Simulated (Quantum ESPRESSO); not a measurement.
# X-ray absorption near the Cl K edge of ZrCl

ZrCl in the trigonal space group P3̄m1; a = 3.347 Å and c = 9.568 Å. The nearest neighbours of the Cl atom in question are three Zr at 2.64 Å. The Cl K edge was computed with LDA in Quantum ESPRESSO's XSpectra, from dipole transitions into the empty bands. One of the 12 atoms of the repeated cell carries a core hole, and the excited electron sits in the lowest empty state. The lines are broadened by a Lorentzian of 0.4 eV half width that widens to 1.75 eV at 25 eV.

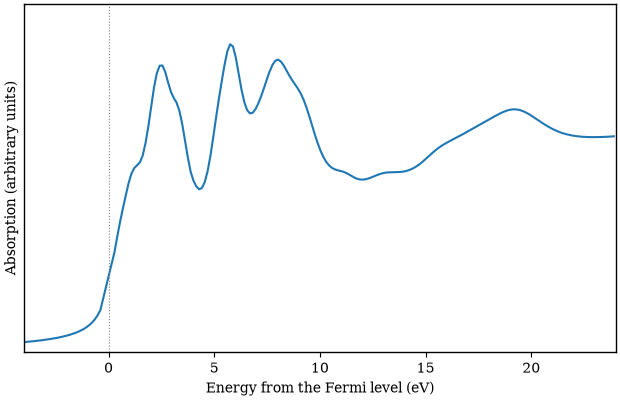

The curve maps the empty p states around the Cl atom, as the electron comes from a 1s level. The strongest maximum lies 5.8 eV above the Fermi level, with others at 2.5 eV, 8.0 eV and 19.2 eV. The cell is small for a core hole: its images are 5.8 Å away. The structure is taken as given: this run doesn't tell whether it is the form that the compound takes at room conditions.

Wall times of the underlying runs (LDA, ZrCl, cutoff 51 Ry), all on 4 MPI ranks of Arm Neoverse V2, shared host:

| program | run | atoms | k-mesh | core hole | wall time |
| --- | --- | --- | --- | --- | --- |
| Quantum ESPRESSO's pw.x | SCF | 4 | 9×9×3 | – | 15 s |
| Quantum ESPRESSO's pw.x | SCF | 12 | 5×5×3 | XCH | 74 s |
| Quantum ESPRESSO's xspectra.x | absorption spectrum | 12 | 6×6×3 | XCH | 5.9 min |

Each time is that of one step. Some steps read the files of earlier runs, which need not all be listed here.

[This study's Quantum ESPRESSO runs used version 7.5.]
